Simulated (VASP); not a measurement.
# ZrO2: O into a neighbouring O vacancy, part 7 of 7

How hard is this move in ZrO2: O into a neighbouring O vacancy? Both ends are relaxed first, then a band of images between them. The start is a cell from a database of measured crystal structures.

VASP 6.6.1; PBEsol; plane waves and PAW (Zr_sv, O).

So far. Step 3 (Relax the start): The run ended after 26 ionic steps, 2.716 eV below its first step, once the forces on the free atoms met EDIFFG = -0.05. Step 4 (Relax the end): The run ended after 20 ionic steps, 2.857 eV below its first step, once the forces on the free atoms met EDIFFG = -0.05.

## (5) Nudged elastic band (continued)

From OUTCAR (step 5):

```text
NELECT = 376

 ion  position               nearest neighbor table
   1  0.586  0.488  0.387-  41 1.98  23 2.01  44 2.08  28 2.10  32 2.11  36 2.17  12 3.29   5 3.35
                             9 3.38  13 3.43   7 3.56  10 3.63  14 3.76  15 3.87   8 3.90
   2  0.077  0.990  0.362-  17 2.02  22 2.06  29 2.16  33 2.16  37 2.18  45 2.24  40 2.25  11 3.32
                             6 3.34  14 3.36  13 3.43   8 3.45  10 3.47   9 3.58   5 3.86
   3  0.085  0.493  0.869-  18 2.05  21 2.11  38 2.15  34 2.16  30 2.17  46 2.24  43 2.25  10 3.31
                            15 3.40   7 3.41  16 3.42   5 3.46  11 3.49  12 3.56
   4  0.586  0.993  0.867-  19 2.05  20 2.06  35 2.14  31 2.16  39 2.19  47 2.24  42 2.25   9 3.32
                             6 3.40  15 3.40  16 3.44   8 3.46  12 3.49  11 3.54  14 3.89
   5  0.877  0.761  0.847-  17 2.04  20 2.06  25 2.14  38 2.17  32 2.18  43 2.24  44 2.28  13 3.33
                             1 3.35  10 3.42   3 3.46   9 3.47  16 3.50  15 3.59   2 3.86
   6  0.366  0.238  0.820-  21 2.05  33 2.07  39 2.10  24 2.11  45 2.15  42 2.20  10 3.34   2 3.34
                             9 3.37   4 3.40  15 3.42  16 3.47  14 3.55
   7  0.367  0.755  0.337-  22 2.02  19 2.06  27 2.17  36 2.17  34 2.18  46 2.20  41 2.56  15 3.33
                            11 3.39   3 3.41  12 3.45  13 3.51  14 3.56   1 3.56
   8  0.876  0.262  0.342-  18 2.05  23 2.09  26 2.13  35 2.18  37 2.18  40 2.23  47 2.23  16 3.29
                            11 3.40   2 3.45  13 3.45  12 3.46   4 3.46  14 3.47   1 3.90
   9  0.414  0.507  0.637-  31 2.04  24 2.12  20 2.13  40 2.15  44 2.20  36 2.25  33 2.26   4 3.32
                             6 3.37   1 3.38  13 3.46   5 3.47  15 3.52   2 3.58  14 3.83  16 3.88
  10  0.924  0.011  0.640-  25 2.03  30 2.03  21 2.12  45 2.16  32 2.19  37 2.27  41 2.80   3 3.31
                             6 3.34   5 3.42  16 3.44   2 3.47  14 3.56   1 3.63
  11  0.914  0.507  0.132-  26 2.06  29 2.06  22 2.15  42 2.16  46 2.18  35 2.23  38 2.25   2 3.32
                             7 3.39   8 3.40  13 3.43  15 3.44   3 3.49   4 3.54
  12  0.413  0.009  0.130-  27 2.06  28 2.07  43 2.12  47 2.16  23 2.18  39 2.25  34 2.28   1 3.29
                            14 3.39  16 3.42   7 3.45   8 3.46   4 3.49   3 3.56
  13  0.125  0.248  0.162-  25 2.07  28 2.07  46 2.13  17 2.15  40 2.18  35 2.23  36 2.26   5 3.33
[...]
46  0.119  0.466  0.104-  13 2.13  11 2.18   7 2.20   3 2.24
  47  0.619  0.973  0.105-  14 2.06  12 2.16   8 2.23   4 2.24

  tangential force (eV/A)        -0.586461
  left and right image   0.597457  0.590721 A

  tangential force (eV/A)        -0.570679
  left and right image   0.601957  0.594884 A

 E-fermi :   6.0016

 k-point     1 :       0.0000    0.0000    0.0000
  band No.  band energies     occupation
    ...
    184       5.1743      2.00000
    185       5.2100      2.00000
    186       5.2908      2.00000
    187       5.4565      2.00000
    188       5.6253      2.00000
    189       9.3650      0.00000
    190       9.5747      0.00000
    191       9.6489      0.00000
    192       9.7654      0.00000
    193       9.8329      0.00000
    ...

 POSITION                                       TOTAL-FORCE (eV/Angst)
 -----------------------------------------------------------------------------------
      0.88271      2.54249      3.55401         0.053440     -0.013536      0.024870
      5.89072     -2.86422      3.64566         0.008133     -0.019205     -0.018489
      6.80908      2.37784     -1.53704        -0.044575      0.026469     -0.017158
      5.90981      2.38356      3.69791        -0.029091      0.003485      0.000665
      3.05238      5.00434      4.12976        -0.019452      0.026837     -0.006011
      3.65439      4.92105     -1.13491        -0.017164     -0.016746     -0.020995
      2.95889     -0.24104      4.11523         0.016142     -0.008130     -0.010122
     -2.10745      4.98006      4.15097         0.018675     -0.021782      0.016293
      3.49735      2.81130      1.46649         0.003812      0.017846     -0.030371
     -1.64493      8.12897      1.59428        -0.061512     -0.052844     -0.086200
     -2.55858      2.82432      6.76603        -0.000350     -0.029204     -0.010502
     -1.69161      2.76880      1.52450         0.015245     -0.017227      0.022122
      1.28481      0.21774      1.07939        -0.010539     -0.018732     -0.013906
      0.35024      0.10348      6.45354         0.072475     -0.004271     -0.007996
      1.16716      5.46820      1.08760        -0.025865      0.001918      0.011076
      6.35260      0.21392      1.03962        -0.011819      0.008699     -0.000170
      4.75360     -4.33267      4.41336        -0.024657      0.019044      0.005205
      5.61497      0.86489     -0.86166        -0.002250     -0.005167     -0.002654
      4.65321      0.92164      4.42572        -0.005081     -0.008051     -0.003119
      4.25345      3.53170      3.32983        -0.014125      0.028783     -0.031895
      5.10697      3.65704     -1.87311        -0.039216     -0.026212     -0.036988
      4.18710     -1.72404      3.40203        -0.011336     -0.044557      0.000502
     -0.94455      3.37424      3.48392         0.008890     -0.071217      0.062176
      4.63608      4.40154      0.64188         0.035384      0.020077     -0.041244
[...]
-----------------------------------------------------------------------------------
    total drift:                                0.010899      0.023133      0.021117

  FREE ENERGIE OF THE ION-ELECTRON SYSTEM (eV)
  ---------------------------------------------------
  free  energy   TOTEN  =      -487.3788160295 eV

  energy  without entropy=     -487.3788160295  energy(sigma->0) =     -487.37881603

  tangential force (eV/A)        -0.557831
  left and right image   0.606111  0.598982 A

[... 6 parts as in an earlier step ...]

[... 7 further parts left out ...]
```

The path, image by image:

| image | path (A) | energy (eV) | O41: x, y, z (Å) |
| --- | --- | --- | --- |
| 0 | 0.000 | 0.0000 | 1.626, 1.315, 5.217 |
| 1 | 0.606 | 0.2231 | 1.298, 1.112, 4.975 |
| 2 | 1.205 | 0.6629 | 0.832, 0.954, 4.748 |
| 3 | 1.796 | 0.9304 | 0.318, 0.909, 4.616 |
| 4 | 2.381 | 0.8407 | -0.154, 0.881, 4.511 |

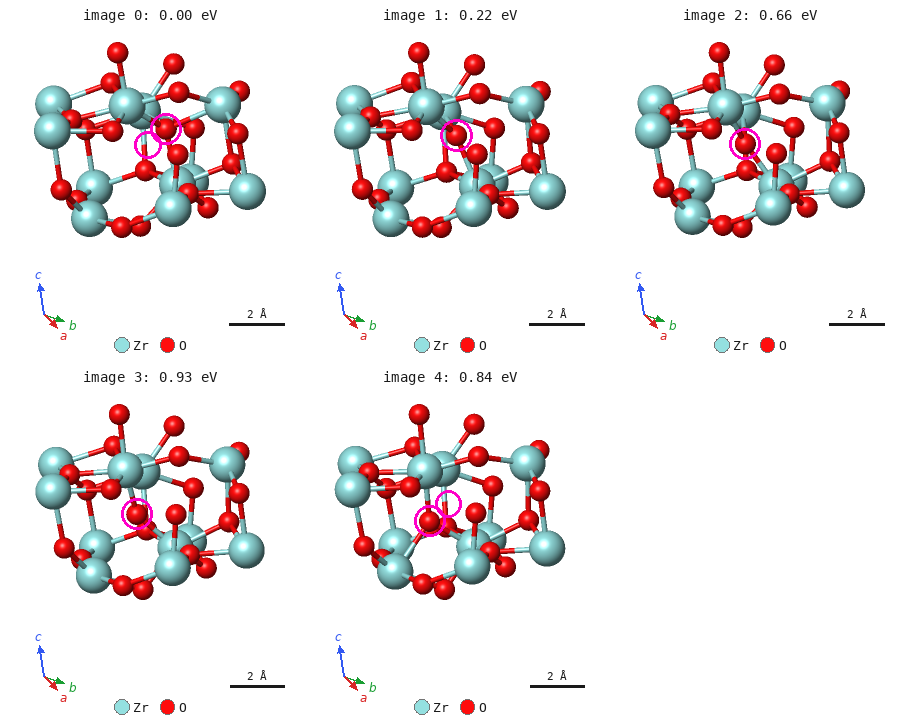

Images along the path; O41 is ringed. A ring with no atom in it marks the empty centre.

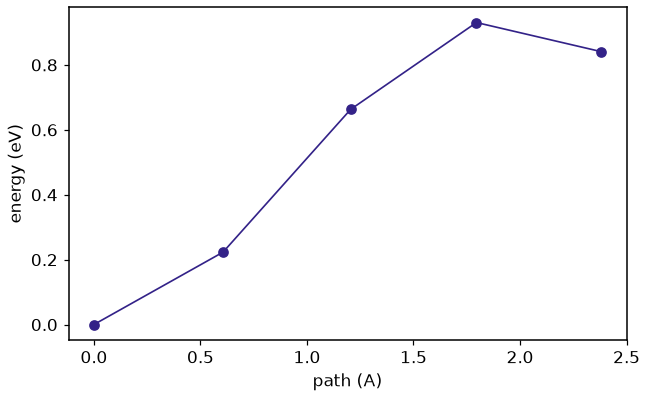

Energy along the path.

Numbers from this step:

```yaml
electronic_cycles: 129
path_length: 2.381 Å
barrier: 0.9304 eV
barrier_in_the_reverse_direction: 0.08968 eV
barrier_from_a_spline_through_the_images: 0.9310 eV
reaction_energy: 0.8407 eV
```

What the program prints for this run, and its count of cycles, belong to image 1; the force that counts for the threshold is the band's, across the path.

## (6) What came out

| Item | Value |
| --- | --- |
| hop | O into a neighbouring O vacancy |
| barrier | 0.930 eV |
| barrier in the reverse direction | 0.0897 eV |
| barrier from a spline through the images | 0.931 eV |
| reaction energy | 0.841 eV |
| path length | 2.38 Å |

In words: The barrier is 0.93 eV forwards and 0.09 eV backwards. With an attempt frequency of 10¹³ per second, taken as a typical value, this barrier gives about 10^-3 hops a second at 300 K. No image climbs, so the saddle may lie somewhat above the highest image. The band met its force threshold after 13 steps. Cell and mesh are small and were not tested. The band started on a straight line, so other routes may lie lower.

Measured cost of this study's runs, whether or not they are used above (VASP, PBEsol), all on 6 MPI ranks of Intel Xeon 6975P-C (Granite Rapids), shared host:

| run | formula | atoms | charge | k-mesh | cutoff | runs | wall time |
| --- | --- | --- | --- | --- | --- | --- | --- |
| cell relaxation | ZrO2 | 12 | 0 | 3×3×3 | 520 eV | 1 | 32 s |
| relaxation of atoms | Zr16O31 | 47 | +2 | 2×2×2 | 400 eV | 2 | 23 to 25 min each |
| nudged elastic band | Zr16O31 | 47 | +2 | 2×2×2 | 400 eV | 1 | 28 min |

[Lines on the potential files, build, host, timing and source positions are cut from VASP's logs without a mark.]

[Logs are printed without paths, hosts, clocks, repeated set-up lines and the standing remarks that a program may print on its own settings, such as how far it seeks lower states.]

[Hosts, paths, dates, database ids (printed as entryN), source tags and the programs' standing remarks are cut or masked in the printed files.]

[Runs that stopped without an error message from VASP are left out.]
